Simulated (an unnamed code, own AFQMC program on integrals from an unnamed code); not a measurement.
**N2H2 (singlet): AFQMC on the coupled-cluster ladder at scale of all distances = 1.308, cc-pVDZ**

Aim: compute N2H2 (singlet) with auxiliary-field quantum Monte Carlo on the same integrals as coupled cluster, and set the energies side by side.

The runs use the unnamed code, Gaussian basis, and an in-house AFQMC program on its integrals; all values are calculated; cc-pVDZ, frozen cores.

The runs, in order: PBE (unrestricted); r2SCAN (unrestricted); PBE0 (unrestricted); B3LYP (unrestricted); wB97M-V (unrestricted); B2PLYP (unrestricted); CCSD(T) on RHF; CCSDT(Q) on RHF; Phaseless AFQMC, single-determinant trial on RHF; UHF; CCSD(T) on UHF; CCSDT(Q) on UHF; Phaseless AFQMC, CISD trial on UHF; Phaseless AFQMC, single-determinant trial on UHF.

15 further runs of the same task are left out: 3 for a known fault of the program, 12 that didn't finish.

### 1 The system

The geometry derives from a PBE0/def2-TZVP stationary point (not a proven minimum). All distances are scaled together.

4 atoms, charge 0, spin multiplicity 1.

Atoms are counted from 1 here; the program's logs count them from 0.

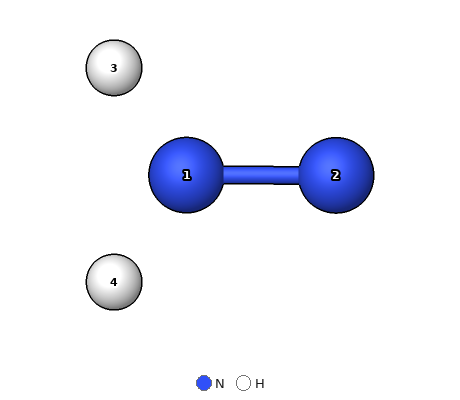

The structure; nitrogen blue, hydrogen white; atoms are numbered from 1 in the order of the file.

### 2 PBE (unrestricted)

Contents of in.yaml:

```yaml
crystal:
  periodic: [false, false, false]
  atoms:
    - {symbol: N, position_ang: [0.000000, 0.000000, 0.683052]}
    - {symbol: N, position_ang: [0.000000, 0.000000, -0.891214]}
    - {symbol: H, position_ang: [0.000000, 1.131568, 1.446346]}
    - {symbol: H, position_ang: [0.000000, -1.131568, 1.446346]}
basis:
  gaussian: {orbitals: cc-pVDZ}
magnetization: {spin_polarized: true, initial_magnetization: 0}
hamiltonian: {xc: {name: PBE}}
output: {orbitals: {seedname: orbitals}}
```

On the command line:

```
$ dft run in.yaml --threads 1 --pin off --events-out ev --progress --plain --max-ram 1382MiB
```

Log:

```text
Functional definition: PBE
  name "PBE"
  cite "Perdew, Burke & Ernzerhof, Phys. Rev. Lett. 77, 3865 (1996) doi:10.1103/PhysRevLett.77.3865"
  parent pbe
  parameter kappa = 0.804
  parameter beta = 0.06672455060314922
  exchange = pbe_x(kappa = kappa, mu = beta*pi^2/3)
  correlation = pbe_c(beta = beta)
512 factors; their error is unknown
mean field evaluation 1: about -2999.4634 eV, gradient 2.2e1 eV
mean field evaluation 2: about -2955.6294 eV, gradient 6.7e1 eV
mean field evaluation 4: about -3000.0137 eV, gradient 2.1e1 eV
mean field evaluation 8: about -3001.4969 eV, gradient 1.2e1 eV
mean field evaluation 16: about -3002.2159 eV, gradient 9.5e-1 eV
mean field evaluation 32: about -3002.1628 eV, gradient 8.5e-2 eV
mean field evaluation 64: about -2998.5489 eV, gradient 1.4e0 eV
mean field evaluation 96: about -2998.3488 eV, gradient 1.6e0 eV
mean field -3002.32777858 eV, -110.3335108120 hartree, gradient 2.0e-5 eV, S^2 0.606255; 14 other end points of the search recorded, 0 dependent functions left out
reference -3002.32779580 eV, -110.3335114448 hartree; 8, 8 occupied and 30, 30 virtual orbitals, 512 factors
Total energy: -3002.32779580 eV, -110.3335114448 hartree
```

Wall time 2.6 s (1 thread of AMD EPYC 9R14 (Zen 4), shared host).

From the report: ⟨S²⟩ of the determinant 0.606 (pure singlet: 0.00). The determinant is far from a pure spin state, so its energy mixes those of several spin states (harmless only where they are near-degenerate, as at dissociation).

### 3 r2SCAN (unrestricted)

in.yaml, as its differences from that of step 2:

```diff
@@ -10,3 +10,2 @@
 magnetization: {spin_polarized: true, initial_magnetization: 0}
-hamiltonian: {xc: {name: PBE}}
-output: {orbitals: {seedname: orbitals}}
+hamiltonian: {xc: {name: r2SCAN}}
```

Launched as before.

Log (excerpt; [...] marks lines left out):

```text
Functional definition: r2SCAN
  name "r2SCAN"
  cite "Furness, Kaplan, Ning, Perdew & Sun, J. Phys. Chem. Lett. 11, 8208 (2020) doi:10.1021/acs.jpclett.0c02405"
  cite "Furness, Kaplan, Ning, Perdew & Sun, J. Phys. Chem. Lett. 11, 9248 (2020) doi:10.1021/acs.jpclett.0c03077"
  parent r2scan
[...]
512 factors; their error is unknown
[...]
mean field -3003.81848185 eV, -110.3882931467 hartree, gradient 6.7e-6 eV, S^2 0.737883; 8 other end points of the search recorded, 0 dependent functions left out
reference -3003.81848832 eV, -110.3882933845 hartree; 8, 8 occupied and 30, 30 virtual orbitals, 512 factors
Total energy: -3003.81848832 eV, -110.3882933845 hartree
```

It took 4.7 s on 1 thread of AMD EPYC 9R14 (Zen 4), shared host.

From the report: ⟨S²⟩ of the determinant 0.738 (pure singlet: 0.00). The determinant is far from a pure spin state, so its energy mixes those of several spin states (harmless only where they are near-degenerate, as at dissociation).

### 4 PBE0 (unrestricted)

in.yaml, as its differences from that of step 3:

```diff
@@ -10,2 +10,3 @@
 magnetization: {spin_polarized: true, initial_magnetization: 0}
-hamiltonian: {xc: {name: r2SCAN}}
+hamiltonian: {xc: {name: PBE0}}
+output: {orbitals: {seedname: orbitals}}
```

The command is unchanged.

Log (excerpt; [...] marks lines left out):

```text
Functional definition: PBE0
  name "PBE0"
  cite "Adamo & Barone, J. Chem. Phys. 110, 6158 (1999) doi:10.1063/1.478522"
  cite "Perdew, Burke & Ernzerhof, Phys. Rev. Lett. 77, 3865 (1996) doi:10.1103/PhysRevLett.77.3865"
  parent pbe
[...]
368 factors; integrals over basis functions are off by at most 1.2e-3 eV
[...]
mean field -3001.76338396 eV, -110.3127696923 hartree, gradient 9.3e-6 eV, S^2 0.750225; 4 other end points of the search recorded, 0 dependent functions left out
reference -3001.76339762 eV, -110.3127701941 hartree; 8, 8 occupied and 30, 30 virtual orbitals, 368 factors
Total energy: -3001.76339762 eV, -110.3127701941 hartree
```

Wall time 0.99 s (1 thread of AMD EPYC 9R14 (Zen 4), shared host).

From the report: ⟨S²⟩ of the determinant 0.750 (pure singlet: 0.00). The determinant is far from a pure spin state, so its energy mixes those of several spin states (harmless only where they are near-degenerate, as at dissociation).

### 5 B3LYP (unrestricted)

in.yaml, as its differences from that of step 4:

```diff
@@ -10,3 +10,2 @@
 magnetization: {spin_polarized: true, initial_magnetization: 0}
-hamiltonian: {xc: {name: PBE0}}
-output: {orbitals: {seedname: orbitals}}
+hamiltonian: {xc: {name: B3LYP}}
```

Launched as before.

Log (excerpt; [...] marks lines left out):

```text
Functional definition: B3LYP
  name "B3LYP"
  cite "Stephens, Devlin, Chabalowski & Frisch, J. Phys. Chem. 98, 11623 (1994) doi:10.1021/j100096a001"
  cite "Becke, Phys. Rev. A 38, 3098 (1988) doi:10.1103/PhysRevA.38.3098"
  cite "Lee, Yang & Parr, Phys. Rev. B 37, 785 (1988) doi:10.1103/PhysRevB.37.785"
  cite "Vosko, Wilk & Nusair, Can. J. Phys. 58, 1200 (1980) doi:10.1139/p80-159"
[...]
368 factors; integrals over basis functions are off by at most 1.2e-3 eV
[...]
mean field -3005.44951928 eV, -110.4482326666 hartree, gradient 1.6e-5 eV, S^2 0.696674; 4 other end points of the search recorded, 0 dependent functions left out
reference -3005.44965711 eV, -110.4482377317 hartree; 8, 8 occupied and 30, 30 virtual orbitals, 368 factors
Total energy: -3005.44965711 eV, -110.4482377317 hartree
```

Run time: 1 s. Hardware: 1 thread of AMD EPYC 9R14 (Zen 4), shared host.

From the report: ⟨S²⟩ of the determinant 0.697 (pure singlet: 0.00). The determinant is far from a pure spin state, so its energy mixes those of several spin states (harmless only where they are near-degenerate, as at dissociation).

### 6 wB97M-V (unrestricted)

in.yaml, as its differences from that of step 5:

```diff
@@ -10,2 +10,3 @@
 magnetization: {spin_polarized: true, initial_magnetization: 0}
-hamiltonian: {xc: {name: B3LYP}}
+hamiltonian: {xc: {name: wB97M-V}}
+output: {orbitals: {seedname: orbitals}}
```

Launched as before.

Log (excerpt; [...] marks lines left out):

```text
Functional definition: wB97M-V
  name "wB97M-V"
  cite "Mardirossian & Head-Gordon, J. Chem. Phys. 144, 214110 (2016) doi:10.1063/1.4952647"
  cite "Becke, J. Chem. Phys. 107, 8554 (1997) doi:10.1063/1.475007"
  cite "Vydrov & Van Voorhis, J. Chem. Phys. 133, 244103 (2010) doi:10.1063/1.3521275"
  # Of w^i u^j: cxij and so on, Table III.
[...]
  gx(w, u) = 1 - cx + cx01*u + cx10*w
  gss(w, u) = css00 + css04*u^4 + css10*w + css20*w^2 + css43*w^4*u^3
  gos(w, u) = cos00 + cos10*w + (cos20 + cos21*u)*w^2 + (cos60 + cos61*u)*w^6
[...]
      + integral(e_c_pw_mod_opposite_spin*gos(b97_w_opposite, b97_u_opposite)) + vv10(b, c)
368 factors; integrals over basis functions are off by at most 1.2e-3 eV
100 factors; integrals over basis functions are off by at most 1.1e-5 eV
[...]
mean field -3003.91237894 eV, -110.3917438011 hartree, gradient 2.0e-5 eV, S^2 0.553209; 7 other end points of the search recorded, 0 dependent functions left out
reference -3003.91240308 eV, -110.3917446881 hartree; 8, 8 occupied and 30, 30 virtual orbitals, 368 factors
Total energy: -3003.91240308 eV, -110.3917446881 hartree
```

Wall time 3.4 s (1 thread of AMD EPYC 9R14 (Zen 4), shared host).

From the report: ⟨S²⟩ of the determinant 0.553 (pure singlet: 0.00). The determinant is far from a pure spin state, so its energy mixes those of several spin states (harmless only where they are near-degenerate, as at dissociation).

### 7 B2PLYP (unrestricted)

in.yaml, as its differences from that of step 6:

```diff
@@ -10,3 +10,3 @@
 magnetization: {spin_polarized: true, initial_magnetization: 0}
-hamiltonian: {xc: {name: wB97M-V}}
-output: {orbitals: {seedname: orbitals}}
+hamiltonian: {xc: {name: B2PLYP}}
+correlation: {electrons: outside_noble_gas}
```

Launched as before.

Log (excerpt; [...] marks lines left out):

```text
Functional definition: B2PLYP
  name "B2PLYP"
  cite "Grimme, J. Chem. Phys. 124, 034108 (2006) doi:10.1063/1.2148954"
  cite "Becke, Phys. Rev. A 38, 3098 (1988) doi:10.1103/PhysRevA.38.3098"
  cite "Lee, Yang & Parr, Phys. Rev. B 37, 785 (1988) doi:10.1103/PhysRevB.37.785"
[...]
368 factors; integrals over basis functions are off by at most 1.2e-3 eV
[...]
mean field -2999.22588876 eV, -110.2195184636 hartree, gradient 1.5e-6 eV, S^2 0.845849; 7 other end points of the search recorded, 0 dependent functions left out
2 core orbitals not correlated: weight in the atoms' cores, before any rotation towards them, 1.000 or more for the frozen orbitals, at most 0.000 for the correlated occupied ones
reference -2999.22597784 eV, -110.2195217373 hartree; 6, 6 occupied and 30, 30 virtual orbitals, 368 factors
second order -11.41477321 eV of doubles, -0.00000000 eV of singles
Total energy: -3002.30796661 eV, -110.3327827354 hartree
```

It took 1.8 s on 1 thread of AMD EPYC 9R14 (Zen 4), shared host.

From the report: ⟨S²⟩ of the determinant 0.846 (pure singlet: 0.00). The determinant is far from a pure spin state, so its energy mixes those of several spin states (harmless only where they are near-degenerate, as at dissociation).

### 8 CCSD(T) on RHF

in.yaml, as its differences from that of step 7:

```diff
@@ -9,4 +9,3 @@
   gaussian: {orbitals: cc-pVDZ}
-magnetization: {spin_polarized: true, initial_magnetization: 0}
-hamiltonian: {xc: {name: B2PLYP}}
-correlation: {electrons: outside_noble_gas}
+magnetization: {spin_polarized: false}
+correlation: {method: ccsd_t, electrons: outside_noble_gas, hamiltonian_folder: ham}
```

The command is unchanged.

Log (excerpt; [...] marks lines left out):

```text
Functional definition: HF
  name "HF"
  cite "Fock, Z. Phys. 61, 126 (1930) doi:10.1007/BF01340294"
  parent pbe
[...]
368 factors; integrals over basis functions are off by at most 1.2e-3 eV
[...]
mean field -2986.66481333 eV, -109.7579074557 hartree, gradient 1.8e-6 eV, S^2 0.000000; 3 other end points of the search recorded, 0 dependent functions left out; unrestricted orbitals would lower it
determinant -2986.66481333 eV, -109.7579074557 hartree, with singles and doubles -2997.00448860 eV, -110.1378835134 hartree
determinant -2984.60427214 eV, -109.6821839636 hartree, with singles and doubles -2993.94282950 eV, -110.0253696168 hartree
[...]
unrestricted determinant -2987.67111509 eV, -109.7948883635 hartree, S^2 0.9452
2 core orbitals not correlated: weight in the atoms' cores, before any rotation towards them, 1.000 or more for the frozen orbitals, at most 0.000 for the correlated occupied ones
reference -2986.66481333 eV, -109.7579074557 hartree; 6, 6 occupied and 30, 30 virtual orbitals, 368 factors
second order -9.49967582 eV of doubles, -0.00000000 eV of singles
cycle   1  -10.33665436 eV  change    3.0e-3 eV  update   4.1e-3
[...]
cycle  10  -10.34399165 eV  change    7.6e-7 eV  update   7.5e-6
perturbative correction -0.65186364 eV, -0.0239555470 hartree
Total energy: -2997.66066862 eV, -110.1619976845 hartree
```

Run time: 0.87 s. Hardware: 1 thread of AMD EPYC 9R14 (Zen 4), shared host.

From the report: correlation -10.9959 eV; T1 0.063; largest double amplitude 0.15.

This run also writes the integrals to the folder ham.

### 9 CCSDT(Q) on RHF

in.yaml, as its differences from that of step 8:

```diff
@@ -10,2 +10,2 @@
 magnetization: {spin_polarized: false}
-correlation: {method: ccsd_t, electrons: outside_noble_gas, hamiltonian_folder: ham}
+correlation: {method: ccsdt_q, electrons: outside_noble_gas}
```

The command is unchanged.

Log (excerpt; [...] marks lines left out):

```text
Functional definition: HF
  name "HF"
  cite "Fock, Z. Phys. 61, 126 (1930) doi:10.1007/BF01340294"
  parent pbe
[...]
693 factors; integrals over basis functions are off by at most 2.0e-7 eV
[...]
mean field -2986.66485727 eV, -109.7579090706 hartree, gradient 1.8e-6 eV, S^2 0.000000; 3 other end points of the search recorded, 0 dependent functions left out; unrestricted orbitals would lower it
[...]
determinant -2986.66485727 eV, -109.7579090706 hartree, with singles and doubles -2997.00452751 eV, -110.1378849433 hartree
determinant -2984.60430926 eV, -109.6821853277 hartree, with singles and doubles -2993.94287280 eV, -110.0253712081 hartree
[...]
unrestricted determinant -2987.67116306 eV, -109.7948901261 hartree, S^2 0.9452
2 core orbitals not correlated: weight in the atoms' cores, before any rotation towards them, 1.000 or more for the frozen orbitals, at most 0.000 for the correlated occupied ones
reference -2986.66485727 eV, -109.7579090706 hartree; 6, 6 occupied and 30, 30 virtual orbitals, 693 factors
second order -9.49969341 eV of doubles, -0.00000000 eV of singles
cycle   1  -9.39825389 eV  change    1.0e-1 eV  update   1.8e-1
[...]
cycle  23  -11.01471710 eV  change   -4.0e-7 eV  update   8.1e-7
perturbative correction -0.10935287 eV, -0.0040186440 hartree
Total energy: -2997.78892725 eV, -110.1667111020 hartree
```

Run time: 4.2 s. Hardware: 1 thread of AMD EPYC 9R14 (Zen 4), shared host.

From the report: correlation -11.1241 eV; T1 0.069; largest double amplitude 0.21.

### 10 Phaseless AFQMC, single-determinant trial on RHF

It reads the integrals that the CCSD(T) run on this determinant wrote.

On the command line:

```
$ afqmc ham --method phaseless --trial hf --walkers 120 --populations 1 --least-time 40 --time-step 0.005 --steps-per-block 20 --equilibration-blocks 160 --max-blocks 600 --target-error 0.00252 --factor-cut 1e-05 --seed 2198 --taylor-order 6
```

Log:

```text
orbitals 36  electrons 6 6  factors 266 of 368
reference energy -109.75790746 Eh
CCSD correlation -0.38013464 Eh in 17 cycles, weight of the determinant in the CISD state 0.7690
energy of the start -109.757908 Eh
 block  time / (1/Eh)  mean weight  energy / Eh
     1     0.100  0.9983  -109.850699
     2     0.200  1.0000  -109.924385
     3     0.300  1.0032  -109.973006
     4     0.400  1.0003  -110.008227
     5     0.500  1.0030  -110.042819
     6     0.600  1.0009  -110.029721
     7     0.700  1.0012  -110.058632
     8     0.800  0.9995  -110.059289
     9     0.900  0.9994  -110.074029
    10     1.000  1.0016  -110.093305
    20     2.000  0.9988  -110.144610
    39     3.900  1.0005  -110.131659
    58     5.800  1.0018  -110.132522
    77     7.700  0.9997  -110.292602
    96     9.600  0.9999  -110.112875
   115    11.500  0.9987  -110.124693
   134    13.400  0.9997  -110.115607
   153    15.300  1.0006  -110.211690
   172    17.200  1.0029  -110.156046
   191    19.100  1.0011  -110.134636
   210    21.000  0.9979  -110.224474
   229    22.900  0.9995  -110.164645
   248    24.800  0.9990  -110.180441
   267    26.700  1.0016  -110.247915
   286    28.600  0.9973  -110.111670
   305    30.500  1.0026  -110.213602
   324    32.400  0.9989  -110.171480
   343    34.300  1.0006  -110.161199
   362    36.200  0.9998  -110.125565
   381    38.100  1.0031  -110.207794
   400    40.000  1.0007  -110.162622
   419    41.900  1.0017  -110.194336
   438    43.800  0.9975  -110.201640
   457    45.700  1.0037  -110.138879
   476    47.600  1.0012  -110.173464
   495    49.500  1.0023  -110.248065
   514    51.400  0.9996  -110.164880
   533    53.300  1.0019  -110.186923
   552    55.200  0.9999  -110.187722
   571    57.100  1.0007  -110.193141
   590    59.000  1.0031  -110.129914
   609    60.900  0.9980  -110.138441
   628    62.800  1.0003  -110.126350
   647    64.700  1.0005  -110.150416
   666    66.600  1.0026  -110.201210
   685    68.500  0.9996  -110.172353
   704    70.400  1.0006  -110.175252
   723    72.300  1.0007  -110.185762
   742    74.200  0.9992  -110.154537
blocks merged  error / Eh  count
     1  0.001693  600
     2  0.002232  300
     4  0.002891  150
     8  0.003622  75
    16  0.003955  37
    32  0.003938  18
    64  0.003963  9
energy -110.163909 +/- 0.003955 Eh
```

Hardware: 1 thread of AMD EPYC 9R14 (Zen 4), shared host.

Energy -2997.7127 ± 0.1076 eV. Caveats: constraint bias not in the error; error above the target.

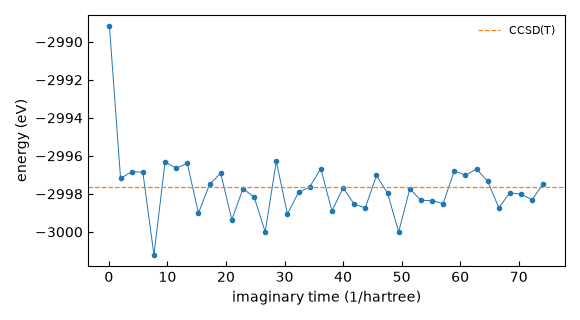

Block energies along the walk.

### 11 UHF

in.yaml, as its differences from that of step 9:

```diff
@@ -9,3 +9,4 @@
   gaussian: {orbitals: cc-pVDZ}
-magnetization: {spin_polarized: false}
-correlation: {method: ccsdt_q, electrons: outside_noble_gas}
+magnetization: {spin_polarized: true, initial_magnetization: 0}
+hamiltonian: {xc: hf}
+output: {orbitals: {seedname: orbitals}}
```

On the command line:

```
$ dft run in.yaml --threads 1 --pin off --events-out ev --progress --plain --max-ram 1382MiB
```

Log (excerpt; [...] marks lines left out):

```text
Functional definition: HF
  name "HF"
  cite "Fock, Z. Phys. 61, 126 (1930) doi:10.1007/BF01340294"
  parent pbe
[...]
368 factors; integrals over basis functions are off by at most 1.2e-3 eV
[...]
mean field -2987.67111510 eV, -109.7948883638 hartree, gradient 5.5e-6 eV, S^2 0.945214; 11 other end points of the search recorded, 0 dependent functions left out
reference -2987.67111510 eV, -109.7948883638 hartree; 8, 8 occupied and 30, 30 virtual orbitals, 368 factors
Total energy: -2987.67111510 eV, -109.7948883638 hartree
```

Wall time 0.57 s (1 thread of AMD EPYC 9R14 (Zen 4), shared host).

From the report: ⟨S²⟩ of the determinant 0.945 (pure singlet: 0.00). The determinant is far from a pure spin state, so its energy mixes those of several spin states (harmless only where they are near-degenerate, as at dissociation).

### 12 CCSD(T) on UHF

in.yaml, as its differences from that of step 11:

```diff
@@ -10,3 +10,2 @@
 magnetization: {spin_polarized: true, initial_magnetization: 0}
-hamiltonian: {xc: hf}
-output: {orbitals: {seedname: orbitals}}
+correlation: {method: ccsd_t, electrons: outside_noble_gas, hamiltonian_folder: ham}
```

Same command.

Log (excerpt; [...] marks lines left out):

```text
Functional definition: HF
  name "HF"
  cite "Fock, Z. Phys. 61, 126 (1930) doi:10.1007/BF01340294"
  parent pbe
[...]
368 factors; integrals over basis functions are off by at most 1.2e-3 eV
[...]
mean field -2987.67111510 eV, -109.7948883638 hartree, gradient 1.0e-6 eV, S^2 0.945214; 21 other end points of the search recorded, 0 dependent functions left out
determinant -2987.67111510 eV, -109.7948883638 hartree, with singles and doubles -2997.11613967 eV, -110.1419866147 hartree
determinant -2987.62291344 eV, -109.7931169855 hartree, with singles and doubles -2996.83298360 eV, -110.1315808210 hartree
determinant -2987.10572412 eV, -109.7741106285 hartree, with singles and doubles -2996.80485588 eV, -110.1305471463 hartree
determinant -2986.80744855 eV, -109.7631492034 hartree, with singles and doubles -2995.31684763 eV, -110.0758638517 hartree
[...]
determinant -2987.10572412 eV, -109.7741106285 hartree, with singles and doubles -2996.97464190 eV, -110.1367866673 hartree
determinant -2986.66481333 eV, -109.7579074557 hartree, with singles and doubles -2997.00442209 eV, -110.1378810692 hartree
determinant -2984.60427214 eV, -109.6821839636 hartree, with singles and doubles -2993.94215799 eV, -110.0253449393 hartree
2 core orbitals not correlated: weight in the atoms' cores, before any rotation towards them, 1.000 or more for the frozen orbitals, at most 0.000 for the correlated occupied ones
reference -2987.67111510 eV, -109.7948883638 hartree; 6, 6 occupied and 30, 30 virtual orbitals, 368 factors
second order -8.35872157 eV of doubles, -0.00000000 eV of singles
cycle   1  -9.46805246 eV  change    2.4e-6 eV  update   5.7e-6
[...]
cycle   5  -9.46803162 eV  change    1.9e-6 eV  update   1.8e-6
perturbative correction -0.51660581 eV, -0.0189849132 hartree
Total energy: -2997.65575253 eV, -110.1618170215 hartree
```

It took 4.8 s on 1 thread of AMD EPYC 9R14 (Zen 4), shared host.

From the report: ⟨S²⟩ of the determinant 0.945 (pure singlet: 0.00); correlation -9.9846 eV; T1 0.093; largest double amplitude 0.07. The determinant is far from a pure spin state, so its energy mixes those of several spin states (harmless only where they are near-degenerate, as at dissociation).

This run also writes the integrals to the folder ham.

[end of part 1 of 2]
